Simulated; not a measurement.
# NH (singlet): correlated methods under varied settings

Aim: run NH (singlet) at one geometry under a spread of methods and options, and see what each costs and gives.

The runs use an electronic-structure code, Gaussian basis; the settings change from run to run.

17 further runs of the same task are left out: 8 that didn't finish, 9 set aside as unsound or not needed.

### Step 1. What is computed

The geometry is a PBE0/def2-TZVPD stationary point (not a proven minimum) of the parent state, kept for this charge and spin.

2 atoms, charge 0, spin multiplicity 1.

Atoms are counted from 1 here; the program's logs count them from 0.

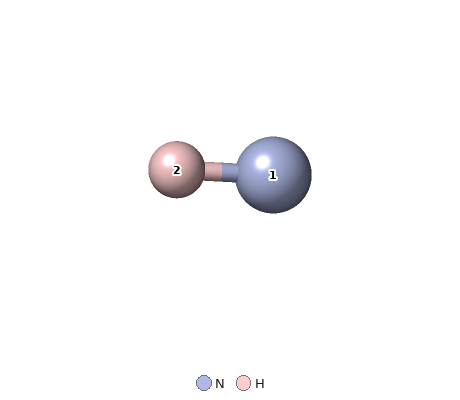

The structure; nitrogen light blue, hydrogen pink; atoms are numbered from 1 in the order of the file.

As a file:

```
N     0.0000    0.0000    0.0000
H     0.0000    0.0000    1.0366
```

### Step 2. CCSD(T) on UHF/aug-cc-pVDZ

File in.yaml:

```yaml
crystal:
  periodic: [false, false, false]
  atoms:
    - {symbol: N, position_ang: [0.000000, 0.000000, 0.000000]}
    - {symbol: H, position_ang: [0.000000, 0.000000, 1.036583]}
basis:
  gaussian: {orbitals: aug-cc-pVDZ}
magnetization: {spin_polarized: true, initial_magnetization: 0}
correlation: {method: ccsd_t, electrons: valence}
accuracy: high
output: {forces: true}
```

Started as:

```
dft run in.yaml --threads 1 --pin off --events-out ev --progress --plain --max-ram 2393MiB
```

Output:

```text
Functional definition: HF
  name "HF"
  cite "Fock, Z. Phys. 61, 126 (1930) doi:10.1007/BF01340294"
  parent pbe
  exchange = exact_x
  correlation = 0
539 factors; integrals over basis functions are off by at most 3.2e-9 eV
mean field evaluation 1: about -1492.7450 eV, gradient 5.8e0 eV
mean field evaluation 2: about -1492.7448 eV, gradient 5.8e0 eV
mean field evaluation 4: about -1492.9710 eV, gradient 3.4e-1 eV
mean field evaluation 8: about -1492.9721 eV, gradient 1.3e-8 eV
mean field evaluation 16: about -1494.6099 eV, gradient 2.6e0 eV
mean field evaluation 32: about -1492.9732 eV, gradient 3.4e-1 eV
mean field evaluation 64: about -1494.9930 eV, gradient 7.1e-2 eV
mean field evaluation 96: about -1491.3574 eV, gradient 2.3e0 eV
mean field evaluation 128: about -1494.9931 eV, gradient 6.0e-2 eV
mean field evaluation 160: about -1494.9931 eV, gradient 1.2e-3 eV
mean field evaluation 192: about -1492.8387 eV, gradient 3.1e0 eV
mean field evaluation 224: about -1491.0253 eV, gradient 2.6e-8 eV
mean field -1494.99309496 eV, -54.9399828970 hartree, gradient 2.8e-8 eV, S^2 1.010502; 11 other end points of the search recorded, 0 dependent functions left out
determinant -1494.99309496 eV, -54.9399828970 hartree, with singles and doubles -1498.83358098 eV, -55.0811181552 hartree
determinant -1492.97214814 eV, -54.8657144711 hartree, with singles and doubles -1497.27185899 eV, -55.0237259306 hartree
determinant -1491.02529598 eV, -54.7941689738 hartree, with singles and doubles -1494.92213543 eV, -54.9373751826 hartree
1 core orbitals not correlated: weight in the atoms' cores, before any rotation towards them, 1.000 or more for the frozen orbitals, at most 0.000 for the correlated occupied ones
reference -1494.99309496 eV, -54.9399828970 hartree; 3, 3 occupied and 28, 28 virtual orbitals, 539 factors
second order -3.00478290 eV of doubles, -0.00000000 eV of singles
cycle   1  -3.83477341 eV  change   -1.6e-1 eV  update   2.0e-2
cycle   2  -3.84736729 eV  change   -1.3e-2 eV  update   7.2e-3
cycle   3  -3.85156473 eV  change   -4.2e-3 eV  update   3.2e-3
cycle   4  -3.85326500 eV  change   -1.7e-3 eV  update   1.1e-3
cycle   5  -3.85422716 eV  change   -9.6e-4 eV  update   7.0e-4
cycle   6  -3.85533376 eV  change   -1.1e-3 eV  update   5.3e-4
cycle   7  -3.85718633 eV  change   -1.9e-3 eV  update   4.3e-4
cycle   8  -3.85932611 eV  change   -2.1e-3 eV  update   2.7e-4
cycle   9  -3.85991511 eV  change   -5.9e-4 eV  update   9.3e-5
cycle  10  -3.86000471 eV  change   -9.0e-5 eV  update   3.1e-5
cycle  11  -3.86002088 eV  change   -1.6e-5 eV  update   1.3e-5
cycle  12  -3.86002680 eV  change   -5.9e-6 eV  update   4.8e-6
cycle  13  -3.86002890 eV  change   -2.1e-6 eV  update   1.7e-6
cycle  14  -3.86002954 eV  change   -6.5e-7 eV  update   5.2e-7
cycle  15  -3.86003001 eV  change   -4.7e-7 eV  update   2.1e-7
cycle  16  -3.86003030 eV  change   -2.9e-7 eV  update   8.3e-8
cycle  17  -3.86003021 eV  change    9.2e-8 eV  update   5.4e-8
cycle  18  -3.86003029 eV  change   -8.4e-8 eV  update   3.2e-8
cycle  19  -3.86003023 eV  change    6.6e-8 eV  update   6.1e-8
cycle  20  -3.86003030 eV  change   -7.4e-8 eV  update   3.0e-8
cycle  21  -3.86003036 eV  change   -6.0e-8 eV  update   1.5e-8
cycle  22  -3.86003040 eV  change   -3.9e-8 eV  update   7.8e-9
cycle  23  -3.86003042 eV  change   -2.4e-8 eV  update   3.8e-9
cycle  24  -3.86003043 eV  change   -4.7e-9 eV  update   1.2e-9
cycle  25  -3.86003043 eV  change   -2.0e-9 eV  update  5.9e-10
cycle  26  -3.86003043 eV  change  -4.9e-10 eV  update  2.5e-10
perturbative correction -0.25918081 eV, -0.0095247192 hartree
WARN: the results are in doubt because among natural orbitals full CI differs from the method by +1.942 eV
the calculation of the forces begins
Total energy: -1499.11230620 eV, -55.0913611180 hartree
Atom 0 at     0.000000     0.000000     0.000000 Å, force     0.000000     0.000000    -0.551977 eV/Å
Atom 1 at     0.000000     0.000000     1.036583 Å, force    -0.000000    -0.000000     0.551977 eV/Å
Dipole moment:    -0.000000    -0.000000     0.315904 e Å
In doubt: among natural orbitals full CI differs from the method by +1.942 eV
```

Run time: 3.9 s. Hardware: 1 thread of Arm Neoverse N1, shared host.

From the report: ⟨S²⟩ of the determinant 1.011 (pure singlet: 0.00); correlation -4.1192 eV; T1 0.009; largest double amplitude 0.21. The determinant is far from a pure spin state, so its energy mixes those of several spin states (harmless only where they are near-degenerate, as at dissociation). The program marks this result as in doubt; its last lines say why.

### Step 3. MP2 on RHF/aug-cc-pVDZ

File in.yaml:

```yaml
crystal:
  periodic: [false, false, false]
  atoms:
    - {symbol: N, position_ang: [0.000000, 0.000000, 0.000000]}
    - {symbol: H, position_ang: [0.000000, 0.000000, 1.036583]}
basis:
  gaussian: {orbitals: aug-cc-pVDZ}
magnetization: {spin_polarized: false}
correlation: {method: mp2, electrons: all}
```

The command is unchanged.

Output:

```text
Functional definition: HF
  name "HF"
  cite "Fock, Z. Phys. 61, 126 (1930) doi:10.1007/BF01340294"
  parent pbe
  exchange = exact_x
  correlation = 0
315 factors; integrals over basis functions are off by at most 8.9e-4 eV
mean field evaluation 1: about -1492.7447 eV, gradient 8.3e0 eV
mean field evaluation 2: about -1492.7446 eV, gradient 8.3e0 eV
mean field evaluation 4: about -1492.9710 eV, gradient 4.8e-1 eV
mean field evaluation 8: about -1492.9721 eV, gradient 7.3e-5 eV
mean field evaluation 16: about -1492.9721 eV, gradient 9.8e-5 eV
mean field -1492.97214749 eV, -54.8657144473 hartree, gradient 7.8e-7 eV, S^2 0.000000; 2 other end points of the search recorded, 0 dependent functions left out; unrestricted orbitals would lower it
unrestricted determinant -1494.99309386 eV, -54.9399828567 hartree, S^2 1.0105
reference -1492.97214749 eV, -54.8657144473 hartree; 4, 4 occupied and 28, 28 virtual orbitals, 315 factors
second order -3.55327773 eV of doubles, -0.00000000 eV of singles
Total energy: -1496.52542522 eV, -54.9962949953 hartree
```

Wall time 0.24 s (1 thread of Arm Neoverse N1, shared host).

### Step 4. CCSD on UHF/def2-mTZVP

File in.yaml:

```yaml
crystal:
  periodic: [false, false, false]
  atoms:
    - {symbol: N, position_ang: [0.000000, 0.000000, 0.000000]}
    - {symbol: H, position_ang: [0.000000, 0.000000, 1.036583]}
basis:
  gaussian: {orbitals: def2-mTZVP}
magnetization: {spin_polarized: true, initial_magnetization: 0}
correlation: {method: ccsd, electrons: outside_noble_gas}
```

The command is unchanged.

Output:

```text
Functional definition: HF
  name "HF"
  cite "Fock, Z. Phys. 61, 126 (1930) doi:10.1007/BF01340294"
  parent pbe
  exchange = exact_x
  correlation = 0
190 factors; integrals over basis functions are off by at most 1.3e-3 eV
mean field evaluation 1: about -1492.8657 eV, gradient 6.2e0 eV
mean field evaluation 2: about -1492.8656 eV, gradient 6.2e0 eV
mean field evaluation 4: about -1493.0984 eV, gradient 3.2e-1 eV
mean field evaluation 8: about -1493.0993 eV, gradient 7.7e-5 eV
mean field evaluation 16: about -1495.1158 eV, gradient 1.2e0 eV
mean field evaluation 32: about -1495.1298 eV, gradient 3.3e-1 eV
mean field evaluation 64: about -1494.2441 eV, gradient 1.5e1 eV
mean field evaluation 96: about -1495.1324 eV, gradient 4.0e-3 eV
mean field evaluation 128: about -1491.0700 eV, gradient 5.5e-3 eV
mean field evaluation 160: about -1491.0700 eV, gradient 6.8e-4 eV
mean field evaluation 192: about -1493.0993 eV, gradient 1.2e-3 eV
mean field -1495.13240583 eV, -54.9451024770 hartree, gradient 5.4e-7 eV, S^2 1.007161; 8 other end points of the search recorded, 0 dependent functions left out
determinant -1495.13240583 eV, -54.9451024770 hartree, with singles and doubles -1498.87546195 eV, -55.0826572525 hartree
determinant -1493.09925835 eV, -54.8703856853 hartree, with singles and doubles -1497.26145135 eV, -55.0233434568 hartree
1 core orbitals not correlated: weight in the atoms' cores, before any rotation towards them, 1.000 or more for the frozen orbitals, at most 0.000 for the correlated occupied ones
reference -1495.13240583 eV, -54.9451024770 hartree; 3, 3 occupied and 18, 18 virtual orbitals, 190 factors
second order -2.92122530 eV of doubles, -0.00000000 eV of singles
cycle   1  -3.74363282 eV  change   -5.8e-4 eV  update   4.2e-3
cycle   2  -3.74675460 eV  change   -3.1e-3 eV  update   3.1e-3
cycle   3  -3.74856115 eV  change   -1.8e-3 eV  update   1.8e-3
cycle   4  -3.75349718 eV  change   -4.9e-3 eV  update   1.5e-3
cycle   5  -3.76389281 eV  change   -1.0e-2 eV  update   1.0e-3
cycle   6  -3.76641343 eV  change   -2.5e-3 eV  update   3.4e-4
cycle   7  -3.76656038 eV  change   -1.5e-4 eV  update   1.3e-4
cycle   8  -3.76656436 eV  change   -4.0e-6 eV  update   2.2e-5
cycle   9  -3.76657105 eV  change   -6.7e-6 eV  update   7.2e-6
cycle  10  -3.76657119 eV  change   -1.4e-7 eV  update   1.3e-6
WARN: the results are in doubt because among natural orbitals full CI differs from the method by +1.718 eV
Total energy: -1498.89897702 eV, -55.0835214151 hartree
In doubt: among natural orbitals full CI differs from the method by +1.718 eV
```

Wall time 0.76 s (1 thread of Arm Neoverse N1, shared host).

From the report: ⟨S²⟩ of the determinant 1.007 (pure singlet: 0.00); correlation -3.7666 eV; T1 0.006; largest double amplitude 0.33. The determinant is far from a pure spin state, so its energy mixes those of several spin states (harmless only where they are near-degenerate, as at dissociation). Mind the lines of doubt at the end of the log.

### Step 5. NEVPT4(SD)(6,4)/aug-cc-pVDZ

File in.yaml:

```yaml
crystal:
  periodic: [false, false, false]
  atoms:
    - {symbol: N, position_ang: [0.000000, 0.000000, 0.000000]}
    - {symbol: H, position_ang: [0.000000, 0.000000, 1.036583]}
basis:
  gaussian: {orbitals: aug-cc-pVDZ}
correlation: {method: fic_nevpt4_sd, electrons: outside_noble_gas, active_space: {window: {electrons: 6, orbitals: 4}, states: [{multiplicity: 1, weights: [1, 0.5, 1]}]}}
accuracy: high
```

The command is unchanged.

Output:

```text
Functional definition: HF
  name "HF"
  cite "Fock, Z. Phys. 61, 126 (1930) doi:10.1007/BF01340294"
  parent pbe
  exchange = exact_x
  correlation = 0
539 factors; integrals over basis functions are off by at most 3.2e-9 eV
mean field evaluation 1: about -1492.7450 eV, gradient 8.3e0 eV
mean field evaluation 2: about -1492.7448 eV, gradient 8.3e0 eV
mean field evaluation 4: about -1492.9710 eV, gradient 4.8e-1 eV
mean field evaluation 8: about -1492.9721 eV, gradient 1.5e-8 eV
mean field evaluation 16: about -1492.9721 eV, gradient 9.8e-5 eV
mean field -1492.97214814 eV, -54.8657144711 hartree, gradient 8.8e-9 eV, S^2 0.000000; 2 other end points of the search recorded, 0 dependent functions left out; unrestricted orbitals would lower it
reference -1492.97214814 eV, -54.8657144711 hartree; 4, 4 occupied and 28, 28 virtual orbitals, 539 factors
state -1493.84347803 eV, -54.8977352539 hartree
state -1493.84347803 eV, -54.8977352539 hartree
state -1492.96099570 eV, -54.8653046267 hartree
state -1493.84347803 eV, -54.8977352539 hartree; corrected -1497.66357682 eV, -55.0381212952 hartree
state -1493.84347803 eV, -54.8977352539 hartree; corrected -1497.66357682 eV, -55.0381212952 hartree
state -1492.96099570 eV, -54.8653046267 hartree; corrected -1496.61124428 eV, -54.9994487877 hartree
an earlier search ended where averaged states of different weights were degenerate, so these states were given the mean of their weights and the orbitals were optimised with it
Total energy: -1497.24264380 eV, -55.0226522922 hartree
```

Wall time 0.87 s (1 thread of Arm Neoverse N1, shared host).

From the report: 6 determinants; active occupations (of the averaged states) 2.00, 1.97, 1.02, 1.02.

### Step 6. BCCD on UHF/def2-SVPD

File in.yaml:

```yaml
crystal:
  periodic: [false, false, false]
  atoms:
    - {symbol: N, position_ang: [0.000000, 0.000000, 0.000000]}
    - {symbol: H, position_ang: [0.000000, 0.000000, 1.036583]}
basis:
  gaussian: {orbitals: def2-SVPD}
magnetization: {spin_polarized: true, initial_magnetization: 0}
correlation: {method: bccd, electrons: outside_noble_gas}
```

The command is unchanged.

Output:

```text
Functional definition: HF
  name "HF"
  cite "Fock, Z. Phys. 61, 126 (1930) doi:10.1007/BF01340294"
  parent pbe
  exchange = exact_x
  correlation = 0
273 factors; integrals over basis functions are off by at most 1.5e-3 eV
mean field evaluation 1: about -1491.2479 eV, gradient 5.9e0 eV
mean field evaluation 2: about -1491.2478 eV, gradient 5.9e0 eV
mean field evaluation 4: about -1491.4650 eV, gradient 2.9e-1 eV
mean field evaluation 8: about -1491.4658 eV, gradient 8.4e-5 eV
mean field evaluation 16: about -1493.4931 eV, gradient 1.3e0 eV
mean field evaluation 32: about -1493.0111 eV, gradient 8.0e0 eV
mean field evaluation 64: about -1491.4278 eV, gradient 1.7e0 eV
mean field evaluation 96: about -1489.7923 eV, gradient 1.6e0 eV
mean field evaluation 128: about -1493.5101 eV, gradient 4.3e-3 eV
mean field evaluation 160: about -1491.4658 eV, gradient 2.6e-3 eV
mean field evaluation 192: about -1489.5724 eV, gradient 2.8e-1 eV
mean field evaluation 224: about -1489.4978 eV, gradient 2.4e0 eV
mean field -1493.51007068 eV, -54.8854827598 hartree, gradient 1.0e-6 eV, S^2 1.010036; 11 other end points of the search recorded, 0 dependent functions left out
determinant -1493.51007068 eV, -54.8854827598 hartree, with singles and doubles -1497.34716828 eV, -55.0264934960 hartree
determinant -1491.46579363 eV, -54.8103569640 hartree, with singles and doubles -1495.75212514 eV, -54.9678767417 hartree
determinant -1489.57338242 eV, -54.7408121348 hartree, with singles and doubles -1493.47497865 eV, -54.8841931519 hartree
1 core orbitals not correlated: weight in the atoms' cores, before any rotation towards them, 1.000 or more for the frozen orbitals, at most 0.000 for the correlated occupied ones
reference -1493.51007068 eV, -54.8854827598 hartree; 3, 3 occupied and 24, 24 virtual orbitals, 273 factors
second order -3.00337417 eV of doubles, -0.00000000 eV of singles
cycle   1  -3.83244251 eV  change   -9.4e-2 eV  update   1.9e-2
cycle   2  -3.84250425 eV  change   -1.0e-2 eV  update   7.3e-3
cycle   3  -3.84660125 eV  change   -4.1e-3 eV  update   3.3e-3
cycle   4  -3.84910458 eV  change   -2.5e-3 eV  update   1.6e-3
cycle   5  -3.85182943 eV  change   -2.7e-3 eV  update   1.3e-3
cycle   6  -3.85654664 eV  change   -4.7e-3 eV  update   1.0e-3
cycle   7  -3.86161444 eV  change   -5.1e-3 eV  update   6.9e-4
cycle   8  -3.86353047 eV  change   -1.9e-3 eV  update   2.7e-4
cycle   9  -3.86390880 eV  change   -3.8e-4 eV  update   9.6e-5
cycle  10  -3.86395393 eV  change   -4.5e-5 eV  update   3.0e-5
cycle  11  -3.86396221 eV  change   -8.3e-6 eV  update   1.2e-5
cycle  12  -3.86397147 eV  change   -9.3e-6 eV  update   4.0e-6
cycle  13  -3.86397397 eV  change   -2.5e-6 eV  update   1.4e-6
WARN: the results are in doubt because among natural orbitals full CI differs from the method by +1.729 eV
Total energy: -1497.37404464 eV, -55.0274811841 hartree
In doubt: among natural orbitals full CI differs from the method by +1.729 eV
```

Run time: 1.3 s. Hardware: 1 thread of Arm Neoverse N1, shared host.

From the report: ⟨S²⟩ of the determinant 1.010 (pure singlet: 0.00); correlation -3.8640 eV; largest double amplitude 0.30. The determinant is far from a pure spin state, so its energy mixes those of several spin states (harmless only where they are near-degenerate, as at dissociation). The program marks this result as in doubt; its last lines say why.

### Step 7. BCCD on RHF/6-31++G**

File in.yaml:

```yaml
crystal:
  periodic: [false, false, false]
  atoms:
    - {symbol: N, position_ang: [0.000000, 0.000000, 0.000000]}
    - {symbol: H, position_ang: [0.000000, 0.000000, 1.036583]}
basis:
  gaussian: {orbitals: "6-31++G**"}
magnetization: {spin_polarized: false}
correlation: {method: bccd, electrons: valence}
output: {forces: true}
```

The command is unchanged.

Output:

```text
Functional definition: HF
  name "HF"
  cite "Fock, Z. Phys. 61, 126 (1930) doi:10.1007/BF01340294"
  parent pbe
  exchange = exact_x
  correlation = 0
233 factors; integrals over basis functions are off by at most 7.7e-4 eV
mean field evaluation 1: about -1492.5524 eV, gradient 8.6e0 eV
mean field evaluation 2: about -1492.5522 eV, gradient 8.6e0 eV
mean field evaluation 4: about -1492.7751 eV, gradient 4.9e-1 eV
mean field evaluation 8: about -1492.7762 eV, gradient 7.8e-7 eV
mean field evaluation 16: about -1492.7374 eV, gradient 2.9e0 eV
mean field evaluation 32: about -1492.7613 eV, gradient 1.7e0 eV
mean field -1492.77618339 eV, -54.8585128994 hartree, gradient 3.4e-6 eV, S^2 0.000000; 2 other end points of the search recorded, 0 dependent functions left out; unrestricted orbitals would lower it
mean field evaluation 64: about -1492.7762 eV, gradient 6.1e-6 eV
unrestricted determinant -1494.78111731 eV, -54.9321928621 hartree, S^2 1.0071
1 core orbitals not correlated: weight in the atoms' cores, before any rotation towards them, 1.000 or more for the frozen orbitals, at most 0.000 for the correlated occupied ones
reference -1492.77618339 eV, -54.8585128994 hartree; 3, 3 occupied and 21, 21 virtual orbitals, 233 factors
second order -3.38210870 eV of doubles, -0.00000000 eV of singles
cycle   1  -3.85433235 eV  change   -4.7e-1 eV  update   5.1e-2
cycle   2  -4.05644048 eV  change   -2.0e-1 eV  update   2.8e-2
cycle   3  -4.09847485 eV  change   -4.2e-2 eV  update   1.7e-2
cycle   4  -4.11620768 eV  change   -1.8e-2 eV  update   1.4e-2
cycle   5  -4.16023586 eV  change   -4.4e-2 eV  update   1.2e-2
cycle   6  -4.19323378 eV  change   -3.3e-2 eV  update   7.1e-3
cycle   7  -4.20436179 eV  change   -1.1e-2 eV  update   3.5e-3
cycle   8  -4.20729385 eV  change   -2.9e-3 eV  update   1.4e-3
cycle   9  -4.20765524 eV  change   -3.6e-4 eV  update   3.9e-4
cycle  10  -4.20783212 eV  change   -1.8e-4 eV  update   9.8e-5
cycle  11  -4.20783336 eV  change   -1.2e-6 eV  update   2.9e-5
cycle  12  -4.20783074 eV  change    2.6e-6 eV  update   8.7e-6
cycle  13  -4.20782334 eV  change    7.4e-6 eV  update   2.8e-6
cycle  14  -4.20782122 eV  change    2.1e-6 eV  update   1.1e-6
the calculation of the forces begins
Total energy: -1496.98400461 eV, -55.0131474772 hartree
Atom 0 at     0.000000     0.000000     0.000000 Å, force     0.000000     0.000000    -0.041195 eV/Å
Atom 1 at     0.000000     0.000000     1.036583 Å, force     0.000000    -0.000000     0.041195 eV/Å
Dipole moment:     0.000000    -0.000000     0.354864 e Å
```

Run time: 0.6 s. Hardware: 1 thread of Arm Neoverse N1, shared host.

From the report: correlation -4.2078 eV; largest double amplitude 0.29.

### Step 8. NEVPT2(2,3)/STO-3G

File in.yaml:

```yaml
crystal:
  periodic: [false, false, false]
  atoms:
    - {symbol: N, position_ang: [0.000000, 0.000000, 0.000000]}
    - {symbol: H, position_ang: [0.000000, 0.000000, 1.036583]}
basis:
  gaussian: {orbitals: STO-3G}
correlation: {method: sc_nevpt2, electrons: outside_noble_gas, active_space: {window: {electrons: 2, orbitals: 3}}}
```

The command is unchanged.

Output:

```text
Functional definition: HF
  name "HF"
  cite "Fock, Z. Phys. 61, 126 (1930) doi:10.1007/BF01340294"
  parent pbe
  exchange = exact_x
  correlation = 0
71 factors; integrals over basis functions are off by at most 1.4e-5 eV
mean field evaluation 1: about -1472.9965 eV, gradient 4.1e0 eV
mean field evaluation 2: about -1473.0042 eV, gradient 4.2e0 eV
mean field evaluation 4: about -1473.0671 eV, gradient 6.1e-2 eV
mean field evaluation 8: about -1473.0671 eV, gradient 3.1e-6 eV
mean field -1473.06705932 eV, -54.1342159493 hartree, gradient 3.1e-6 eV, S^2 0.000000; 2 other end points of the search recorded, 0 dependent functions left out; unrestricted orbitals would lower it
reference -1473.06705932 eV, -54.1342159493 hartree; 4, 4 occupied and 2, 2 virtual orbitals, 71 factors
state -1474.18595121 eV, -54.1753344678 hartree
state -1474.18595121 eV, -54.1753344678 hartree; corrected -1474.46967421 eV, -54.1857610959 hartree
Total energy: -1474.46967421 eV, -54.1857610959 hartree
```

Run time: 0.09 s. Hardware: 1 thread of Arm Neoverse N1, shared host.

From the report: 2 determinants; active occupations 1.00, 1.00, 0.00.

(Continued in part 2 of 2.)
